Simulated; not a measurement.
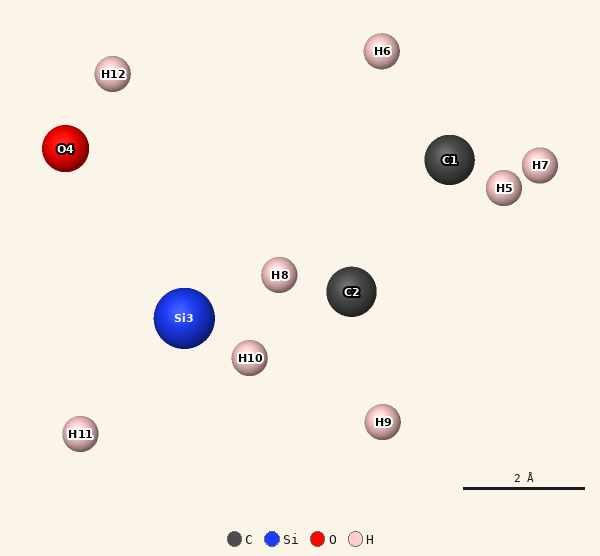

The structure (ball-and-stick view, seen at an oblique angle; atoms are numbered from 1 in the order of the input). Sticks are drawn by distance; a stretched bond gets none, so the picture shows separate pieces.

# Run report: C2H8OSi, single-point calculation

The run: single-point calculation of C2H8OSi. Method and program: RKS PBE-QIDH/aug-cc-pVDZ.

Some settings of this run were made unusual or wrong on purpose. The geometry comes from this level: PBE0-D4/def2-TZVP. Figures and captions count atoms from 1; the log counts them from 0 in places.

The input:
```yaml
crystal:
  periodic: [false, false, false]
  atoms:
    - {symbol: C, position_ang: [-2.872870, -0.566931, -0.186153]}
    - {symbol: C, position_ang: [-0.692857, -1.346488, 1.559559]}
    - {symbol: Si, position_ang: [2.487841, 0.138932, -0.105829]}
    - {symbol: O, position_ang: [2.382716, 3.588742, -0.324895]}
    - {symbol: H, position_ang: [-2.664513, -1.396533, -2.095312]}
    - {symbol: H, position_ang: [-3.069578, 1.553021, -0.275441]}
    - {symbol: H, position_ang: [-4.329102, -1.619851, 0.577969]}
    - {symbol: H, position_ang: [-0.495718, -0.470503, 3.369072]}
    - {symbol: H, position_ang: [0.289801, -3.358057, 1.525243]}
    - {symbol: H, position_ang: [2.931515, -0.915061, -2.782956]}
    - {symbol: H, position_ang: [4.641490, -0.357741, 1.440463]}
    - {symbol: H, position_ang: [1.450884, 4.144937, -1.848765]}
basis:
  gaussian: {orbitals: aug-cc-pVDZ}
hamiltonian: {xc: {name: PBE-QIDH}}
output: {forces: true}
```

Run on 4 threads of INTEL XEON PLATINUM @ 2.30GHz, 23 GiB of memory available, shared host.

Launched with:
```bash
dft run in.yaml --threads 4 --pin off --events-out ev --progress --plain --max-ram 10444MiB
```

What the program printed:
```
Functional definition: PBE-QIDH
  name "PBE-QIDH"
  cite "Brémond, Sancho-García, Pérez-Jiménez & Adamo, J. Chem. Phys. 141, 031101 (2014) doi:10.1063/1.4890314"
  cite "Perdew, Burke & Ernzerhof, Phys. Rev. Lett. 77, 3865 (1996) doi:10.1103/PhysRevLett.77.3865"
  parameter a = 3^(-1/3)
  parameter c = 1/3
  exchange = (1 - a)*pbe_x + a*exact_x
  correlation = (1 - c)*pbe_c + c*(mp2_os + mp2_ss)
1644 factors; integrals over basis functions are off by at most 1.2e-3 eV
mean field evaluation 1: about -12046.6136 eV, gradient 7.0e1 eV
mean field evaluation 2: about -12046.6203 eV, gradient 7.0e1 eV
mean field evaluation 4: about -12055.9773 eV, gradient 3.4e1 eV
mean field evaluation 8: about -12063.3508 eV, gradient 8.4e0 eV
mean field evaluation 16: about -12063.8311 eV, gradient 7.5e-1 eV
mean field evaluation 32: about -12063.8727 eV, gradient 5.8e-1 eV
mean field evaluation 64: about -12063.8638 eV, gradient 7.9e-1 eV
mean field evaluation 96: about -12009.6065 eV, gradient 7.9e1 eV
mean field evaluation 128: about -12063.8588 eV, gradient 9.0e-6 eV
mean field -12063.87670269 eV, -443.3392916344 hartree, gradient 2.3e-6 eV, S^2 0.000000; 5 other end points of the search recorded, 0 dependent functions left out; unrestricted orbitals would lower it
8 core orbitals not correlated: weight in the atoms' cores, before any rotation towards them, 1.000 or more for the frozen orbitals, at most 0.000 for the correlated occupied ones
reference -12063.87674614 eV, -443.3392932314 hartree; 13, 13 occupied and 147, 147 virtual orbitals, 1644 factors
second order -28.55810791 eV of doubles, -0.00000000 eV of singles
the calculation of the forces begins
Total energy: -12073.39611545 eV, -443.6891236008 hartree
Atom 0 at    -2.872870    -0.566931    -0.186153 Å, force    -1.014299    -0.793628    -0.378133 eV/Å
Atom 1 at    -0.692857    -1.346488     1.559559 Å, force     1.721210    -0.022988     1.581454 eV/Å
Atom 2 at     2.487841     0.138932    -0.105829 Å, force     1.778974     2.317664    -1.131795 eV/Å
Atom 3 at     2.382716     3.588742    -0.324895 Å, force    -8.465237     2.294497   -13.420816 eV/Å
Atom 4 at    -2.664513    -1.396533    -2.095312 Å, force    -0.558880     1.284290     2.608476 eV/Å
Atom 5 at    -3.069578     1.553021    -0.275441 Å, force    -0.315053    -3.042024     0.025305 eV/Å
Atom 6 at    -4.329102    -1.619851     0.577969 Å, force     2.043899     2.029400    -1.550324 eV/Å
Atom 7 at    -0.495718    -0.470503     3.369072 Å, force    -0.442178    -1.773067    -2.671656 eV/Å
Atom 8 at     0.289801    -3.358057     1.525243 Å, force    -1.293493     2.164509     0.450821 eV/Å
Atom 9 at     2.931515    -0.915061    -2.782956 Å, force    -0.387088     0.306191     1.637106 eV/Å
Atom 10 at     4.641490    -0.357741     1.440463 Å, force    -1.744775     0.141329    -0.891303 eV/Å
Atom 11 at     1.450884     4.144937    -1.848765 Å, force     8.676919    -4.906173    13.740866 eV/Å
Dipole moment:     2.156008     1.710650    -1.308404 e Å
```

What the run reported:

| quantity | value |
| --- | --- |
| outcome | converged |
| total energy | −12073.3961 eV |
| mean-field energy | −12063.8767 eV |
| SCF solution under orbital rotations | stable within restricted orbitals |
| largest force (length of the vector) | 16.976 eV/Å |
| dipole moment | 14.64 D |
| wall time | 13 s (CPU time 47 s) |
| peak memory | 0.62 GiB |

Diagnosis:

This input holds a deliberate fault: the coordinates are scaled as if typed in the wrong unit. The run converged all the same; its numbers are those of the faulty input and shouldn't be used.

Hardware: 4 threads of Intel Xeon Platinum 8581C. The machine was shared with other jobs. The program was a development build.
